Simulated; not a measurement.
Geometry relaxation of Ti2O3

System: Ti2O3.
Method: RKS PBE-D4/def2-SVP.

The geometry: GFN1-xTB start. Figures and captions count atoms from 1; the log counts them from 0 in places.

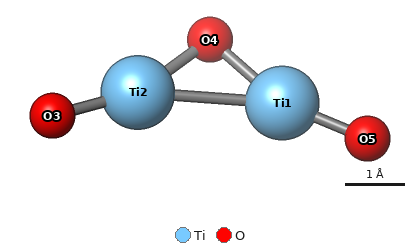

*The input geometry (ball-and-stick view, seen at an oblique angle; atoms are numbered from 1 in the order of the input). Sticks mark near contacts.*

The input
```yaml
crystal:
  periodic: [false, false, false]
  atoms:
    - {symbol: Ti, position_ang: [-0.502440, -0.759760, 0.833560]}
    - {symbol: Ti, position_ang: [0.500620, 0.764720, -0.830810]}
    - {symbol: O, position_ang: [1.415300, 1.185890, -2.061090]}
    - {symbol: O, position_ang: [-0.638170, 0.949800, 0.485760]}
    - {symbol: O, position_ang: [-0.775320, -2.140630, 1.572590]}
basis:
  gaussian: {orbitals: def2-SVP}
hamiltonian: {xc: pbe, dispersion: d4}
scf: {lower_state_search: "off"}
output: {orbitals: {seedname: orbitals}}
relax: {f_tol: 0.02, max_steps: 100}
```

Hardware: 4 threads of Intel Xeon @ 2.50GHz, 31 GiB of memory available, shared host.

Command:
```bash
dft run in.yaml --threads 4 --pin off --events-out ev --progress --plain --max-ram 4787MiB
```

The program's output
```
Functional definition: PBE
  name "PBE"
  cite "Perdew, Burke & Ernzerhof, Phys. Rev. Lett. 77, 3865 (1996) doi:10.1103/PhysRevLett.77.3865"
  parent pbe
  parameter kappa = 0.804
  parameter beta = 0.06672455060314922
  exchange = pbe_x(kappa = kappa, mu = beta*pi^2/3)
  correlation = pbe_c(beta = beta)
these checks for a lower state are left out or cut short: stability, starts, cluster_reference, orbital_swaps, neighbouring_geometries, increment
1189 factors; their error is unknown
mean field evaluation 1: about -52317.9800 eV, gradient 1.2e2 eV
mean field evaluation 2: about -51615.4414 eV, gradient 5.1e2 eV
mean field evaluation 4: about -52321.3929 eV, gradient 1.1e2 eV
mean field evaluation 8: about -52339.2720 eV, gradient 3.6e1 eV
mean field evaluation 16: about -52343.3906 eV, gradient 1.2e-1 eV
mean field -52343.35908221 eV, -1923.5829666681 hartree, gradient 8.0e-7 eV, S^2 0.000000; 0 other end points of the search recorded, 0 dependent functions left out
the calculation of the forces begins
reference -52343.35915794 eV, -1923.5829694513 hartree; 34, 34 occupied and 70, 70 virtual orbitals, 1189 factors
relax step   1: F+E_penalty+E_count = -52343.50399443 eV  Δ(F+E_penalty+E_count) = +0.000e0 eV  max|allowed force component| = 4.882e0 eV/Å  Δτ_max = 0.0000 Å  (58 SCF iters, accepted)
these checks for a lower state are left out or cut short: stability, starts, cluster_reference, orbital_swaps, neighbouring_geometries, increment
1189 factors; their error is unknown
mean field -52344.41379238 eV, -1923.6217265519 hartree, gradient 2.5e-6 eV, S^2 0.000000; 0 other end points of the search recorded, 0 dependent functions left out
[... from here on the field's lines of each further geometry are left out, up to the last ...]
relax step   2: F+E_penalty+E_count = -52344.55054989 eV  Δ(F+E_penalty+E_count) = -1.047e0 eV  max|allowed force component| = 1.461e0 eV/Å  Δτ_max = 0.1948 Å  (36 SCF iters, accepted)
relax step   3: F+E_penalty+E_count = -52344.75732069 eV  Δ(F+E_penalty+E_count) = -2.068e-1 eV  max|allowed force component| = 8.062e-1 eV/Å  Δτ_max = 0.1949 Å  (64 SCF iters, accepted)
relax step   4: F+E_penalty+E_count = -52345.07618514 eV  Δ(F+E_penalty+E_count) = -3.189e-1 eV  max|allowed force component| = 1.094e0 eV/Å  Δτ_max = 0.1319 Å  (84 SCF iters, accepted)
relax step   5: F+E_penalty+E_count = -52345.64720339 eV  Δ(F+E_penalty+E_count) = -5.710e-1 eV  max|allowed force component| = 2.088e0 eV/Å  Δτ_max = 0.1950 Å  (40 SCF iters, accepted)
relax step   6: F+E_penalty+E_count = -52346.22507426 eV  Δ(F+E_penalty+E_count) = -5.779e-1 eV  max|allowed force component| = 1.934e0 eV/Å  Δτ_max = 0.1953 Å  (39 SCF iters, accepted)
relax step   7: F+E_penalty+E_count = -52346.76387336 eV  Δ(F+E_penalty+E_count) = -5.388e-1 eV  max|allowed force component| = 9.725e-1 eV/Å  Δτ_max = 0.2000 Å  (37 SCF iters, accepted)
relax step   8: F+E_penalty+E_count = -52346.97834024 eV  Δ(F+E_penalty+E_count) = -2.145e-1 eV  max|allowed force component| = 6.163e-1 eV/Å  Δτ_max = 0.2000 Å  (32 SCF iters, accepted)
relax step   9: F+E_penalty+E_count = -52347.08927286 eV  Δ(F+E_penalty+E_count) = -1.109e-1 eV  max|allowed force component| = 3.726e-1 eV/Å  Δτ_max = 0.1888 Å  (32 SCF iters, accepted)
relax step  10: F+E_penalty+E_count = -52347.11981263 eV  Δ(F+E_penalty+E_count) = -3.054e-2 eV  max|allowed force component| = 3.361e-1 eV/Å  Δτ_max = 0.1904 Å  (31 SCF iters, accepted)
relax step  11: F+E_penalty+E_count = -52347.12167646 eV  Δ(F+E_penalty+E_count) = -1.864e-3 eV  max|allowed force component| = 2.403e-1 eV/Å  Δτ_max = 0.0516 Å  (32 SCF iters, accepted)
the calculation of the forces begins
reference -52346.96616360 eV, -1923.7155244641 hartree; 34, 34 occupied and 70, 70 virtual orbitals, 1189 factors
relax step  12: F+E_penalty+E_count = -52347.12407280 eV  Δ(F+E_penalty+E_count) = -2.396e-3 eV  max|allowed force component| = 5.483e-2 eV/Å  Δτ_max = 0.0253 Å  (26 SCF iters, accepted)
these checks for a lower state are left out or cut short: stability, starts, cluster_reference, orbital_swaps, neighbouring_geometries, increment
1189 factors; their error is unknown
mean field evaluation 128: about -52347.0009 eV, gradient 2.5e-1 eV
mean field -52346.96628811 eV, -1923.7155290399 hartree, gradient 2.0e-6 eV, S^2 0.000000; 0 other end points of the search recorded, 0 dependent functions left out
the calculation of the forces begins
reference -52346.96635951 eV, -1923.7155316640 hartree; 34, 34 occupied and 70, 70 virtual orbitals, 1189 factors
relax step  13: F+E_penalty+E_count = -52347.12417508 eV  Δ(F+E_penalty+E_count) = -1.023e-4 eV  max|allowed force component| = 1.925e-2 eV/Å  Δτ_max = 0.0026 Å  (28 SCF iters, accepted)
```

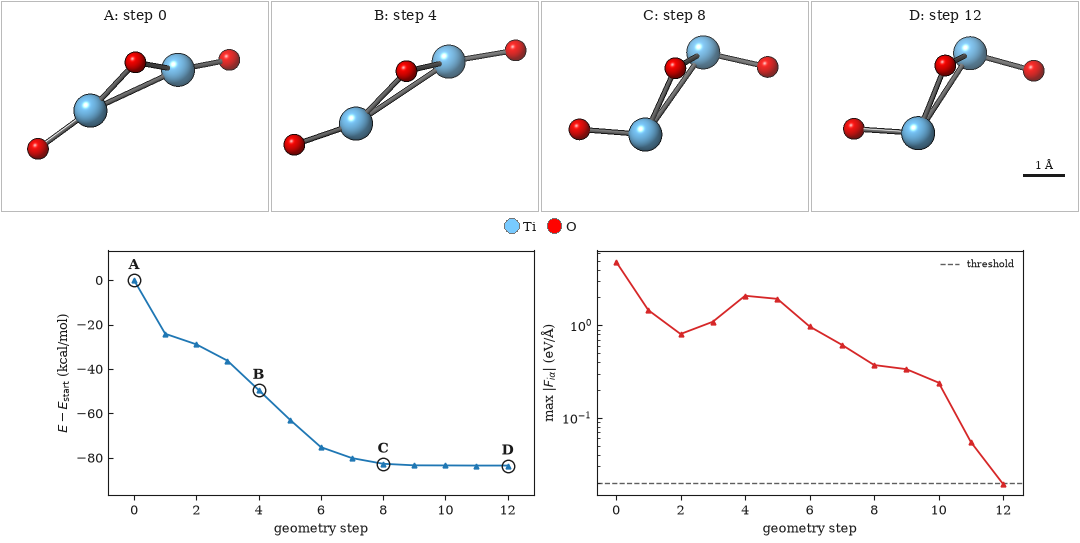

*Frames of the relaxation (ball-and-stick view, seen at a tilt) above the curves, on which the letters mark them (the first geometry is step 0 here and step 1 in the log).*

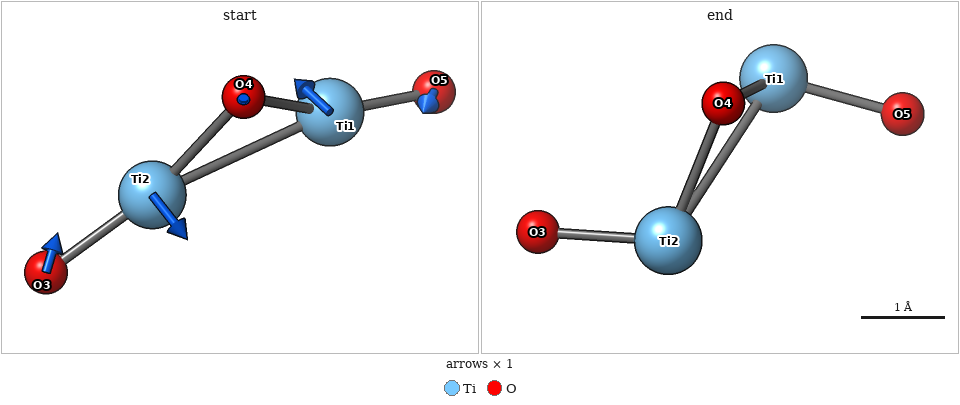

*Before (left) and after (right) the relaxation, at one scale (ball-and-stick view, seen at a tilt). The blue arrows give the displacements, at true length.*

Over 12 geometry steps the energy falls by 83.5 kcal/mol. The largest force component goes from 4.9 to 0.019 eV/Å. The largest moves after the best rigid fit, 0.73 Å, are those of Ti1 and Ti2. Largest moves by element: Ti 0.73 Å, O 0.52 Å. Among the contacts that change: Ti1–Ti2 2.470 → 2.681 Å, Ti1–O4 1.750 → 1.820 Å, Ti1–O5 1.590 → 1.618 Å. Among the angles that change: Ti2–Ti1–O5 156.8° → 107.3°, O4–Ti1–O5 158.1° → 110.0°, Ti1–O4–Ti2 89.8° → 94.9°. (Atoms are counted from 1 in the order of the input.)

```
Total energy: -52347.12424648 eV, -1923.7213339030 hartree
Atom 0 at     0.092543    -0.592079     1.206163 Å, force     0.006821    -0.006848     0.016114 eV/Å
Atom 1 at     0.065707     0.403963    -1.282781 Å, force     0.000055     0.001519    -0.019252 eV/Å
Atom 2 at     1.436907     1.238439    -1.482408 Å, force     0.001501    -0.001177     0.001704 eV/Å
Atom 3 at    -0.677086     0.804477     0.329396 Å, force    -0.007384     0.008066     0.003814 eV/Å
Atom 4 at    -0.918082    -1.854780     1.229639 Å, force    -0.000994    -0.001560    -0.002380 eV/Å
Dipole moment:     0.153954    -0.183243    -0.074665 e Å
Checks for a lower state left out: stability, starts, cluster_reference, orbital_swaps, neighbouring_geometries, increment
```

Trajectory as extended XYZ (Å, eV, eV/Å), 13 frames, from step=1 to step=13
```
5
Properties=species:S:1:pos:R:3:forces:R:3 step=1 energy=-52343.50399
Ti   -0.5024   -0.7598    0.8336    0.2085  -3.5747   0.8351
Ti    0.5006    0.7647   -0.8308    2.3773  -0.2444  -2.7766
O     1.4153    1.1859   -2.0611    1.5439   1.2817  -2.2539
O    -0.6382    0.9498    0.4858   -3.2813   4.8818   2.4843
O    -0.7753   -2.1406    1.5726   -0.8484  -2.3444   1.7111
5
Properties=species:S:1:pos:R:3:forces:R:3 step=2 energy=-52344.55055
Ti   -0.5269   -0.8611    0.8950    0.2229  -1.3361   0.1591
Ti    0.5685    0.8043   -0.9229    0.8991  -0.2893  -0.9738
O     1.4627    1.3428   -2.1661    0.2251   0.5165  -0.4404
O    -0.6244    0.9282    0.4743   -0.9940   1.4607   0.7417
O    -0.8799   -2.2142    1.7196   -0.3531  -0.3518   0.5133
5
Properties=species:S:1:pos:R:3:forces:R:3 step=3 energy=-52344.75732
Ti   -0.5179   -0.9639    0.9264    0.1853  -0.7248   0.1480
Ti    0.6421    0.8018   -1.0011    0.5052  -0.1489  -0.5258
O     1.4635    1.5270   -2.2289   -0.5533  -0.0738   0.6486
O    -0.5809    0.8578    0.4364   -0.1325   0.1413   0.0587
O    -1.0068   -2.2226    1.8672   -0.0047   0.8062  -0.3295
5
Properties=species:S:1:pos:R:3:forces:R:3 step=4 energy=-52345.07618
Ti   -0.4077   -0.9739    0.9981    0.8815  -0.4536   0.4610
Ti    0.6553    0.7526   -1.0410    0.0640  -0.8180  -0.4895
O     1.4274    1.5990   -2.2140   -0.6294   0.3456   0.8858
O    -0.5708    0.8146    0.4017    0.0512  -0.1677  -0.2938
O    -1.1042   -2.1922    1.8552   -0.3674   1.0936  -0.5635
5
Properties=species:S:1:pos:R:3:forces:R:3 step=5 energy=-52345.64720
Ti   -0.2350   -0.9996    1.0848   -0.8391  -0.8884   1.4079
Ti    0.6478    0.6171   -1.1375    0.2848   0.9355  -1.3963
O     1.3674    1.7553   -2.1353   -1.2289  -1.2639   2.0072
O    -0.5265    0.7203    0.3361    0.6408  -0.8708  -0.4392
O    -1.2537   -2.0930    1.8519    1.1424   2.0876  -1.5796
5
Properties=species:S:1:pos:R:3:forces:R:3 step=6 energy=-52346.22507
Ti   -0.1107   -0.9547    1.2286   -1.5371  -0.5635   0.6663
Ti    0.5641    0.5214   -1.2549    0.2114   1.2345  -0.8242
O     1.3325    1.8026   -2.0072   -1.1299  -1.7145   1.6548
O    -0.4740    0.6362    0.2846    0.6599  -0.8901  -0.2236
O    -1.3119   -2.0055    1.7489    1.7957   1.9335  -1.2732
5
Properties=species:S:1:pos:R:3:forces:R:3 step=7 energy=-52346.76387
Ti   -0.0470   -0.8448    1.2815   -0.3905  -0.3534   0.1565
Ti    0.4079    0.4608   -1.3118    0.1470   0.3558  -0.3173
O     1.3476    1.6952   -1.8392   -0.6087  -0.8303   0.8074
O    -0.4780    0.6259    0.2778    0.0782  -0.1446  -0.0887
O    -1.2305   -1.9371    1.5916    0.7740   0.9725  -0.5579
5
Properties=species:S:1:pos:R:3:forces:R:3 step=8 energy=-52346.97834
Ti    0.0080   -0.7463    1.3001   -0.2646  -0.2135  -0.2839
Ti    0.2645    0.4285   -1.3293    0.3042   0.2175   0.1017
O     1.3860    1.5505   -1.7066   -0.5250  -0.5812   0.4161
O    -0.5302    0.6725    0.2894   -0.0052  -0.0390  -0.0158
O    -1.1283   -1.9052    1.4464    0.4907   0.6163  -0.2181
5
Properties=species:S:1:pos:R:3:forces:R:3 step=9 energy=-52347.08927
Ti    0.0748   -0.6783    1.2416   -0.1955   0.3270  -0.1766
Ti    0.1813    0.3699   -1.2974   -0.0874   0.2697   0.2735
O     1.3880    1.4111   -1.5793   -0.1158  -0.2495   0.0880
O    -0.6081    0.7462    0.3107    0.2803  -0.3726  -0.1228
O    -1.0361   -1.8489    1.3244    0.1184   0.0254  -0.0620
5
Properties=species:S:1:pos:R:3:forces:R:3 step=10 energy=-52347.11981
Ti    0.0752   -0.5735    1.2436   -0.0375  -0.2862   0.0480
Ti    0.0717    0.3820   -1.2564    0.3361   0.1104  -0.2270
O     1.4284    1.2376   -1.5123   -0.2643  -0.1604   0.0721
O    -0.6645    0.8162    0.3419   -0.1495   0.1432   0.0930
O    -0.9108   -1.8622    1.1831    0.1151   0.1929   0.0138
5
Properties=species:S:1:pos:R:3:forces:R:3 step=11 energy=-52347.12168
Ti    0.0939   -0.5876    1.1990    0.1214   0.0279   0.0334
Ti    0.0522    0.4228   -1.2813    0.0162  -0.1477  -0.2403
O     1.4476    1.2177   -1.4737    0.0464   0.0707   0.0315
O    -0.6883    0.8027    0.3260   -0.0934   0.1496   0.1700
O    -0.9053   -1.8556    1.2301   -0.0907  -0.1006   0.0054
5
Properties=species:S:1:pos:R:3:forces:R:3 step=12 energy=-52347.12407
Ti    0.0931   -0.5913    1.2059    0.0195  -0.0252   0.0406
Ti    0.0656    0.4019   -1.2813    0.0150   0.0069  -0.0548
O     1.4355    1.2385   -1.4817   -0.0008  -0.0057   0.0001
O    -0.6760    0.8044    0.3295   -0.0303   0.0315   0.0160
O    -0.9182   -1.8534    1.2276   -0.0034  -0.0075  -0.0019
5
Properties=species:S:1:pos:R:3:forces:R:3 step=13 energy=-52347.12417
Ti    0.0925   -0.5921    1.2062    0.0068  -0.0068   0.0161
Ti    0.0657    0.4040   -1.2828    0.0001   0.0015  -0.0193
O     1.4369    1.2384   -1.4824    0.0015  -0.0012   0.0017
O    -0.6771    0.8045    0.3294   -0.0074   0.0081   0.0038
O    -0.9181   -1.8548    1.2296   -0.0010  -0.0016  -0.0024
```

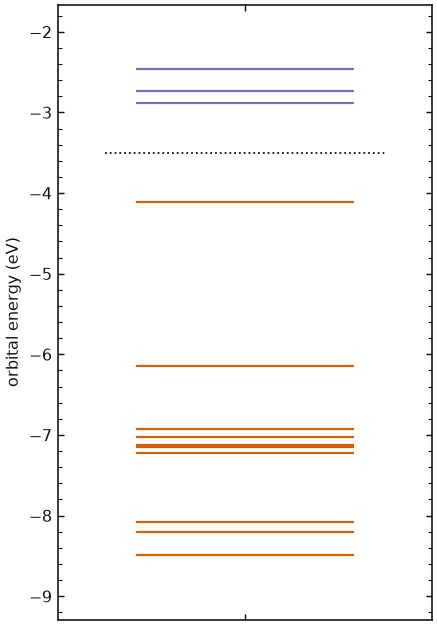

*Orbital energies near the frontier; the dotted line parts filled from empty levels, and levels within 0.02 eV of each other stand side by side.*

Highest filled −4.11 eV, lowest empty −2.89 eV, 1.22 eV apart.

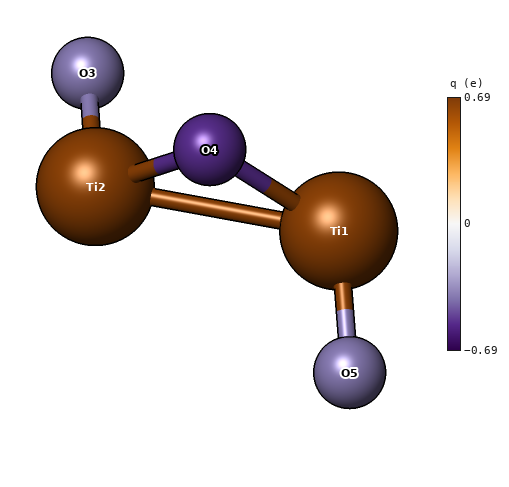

*Mulliken charges, as the colour of each atom (ball-and-stick view, seen at a tilt; atoms are numbered from 1 in the order of the input; Mulliken charges depend strongly on the basis).*

By element: Ti +0.66 and O −0.53 to −0.39 e.

Key numbers

```tsv
quantity	value
outcome	converged
total energy	−52347.1242 eV
mean-field energy	−52346.9664 eV
dispersion energy	−0.1579 eV
HOMO	−4.11 eV
LUMO	−2.89 eV
largest force (length of the vector) at the end	0.019 eV/Å
dipole moment	1.20 D
wall time	18 s (CPU time 63 s)
peak memory	0.24 GiB
```
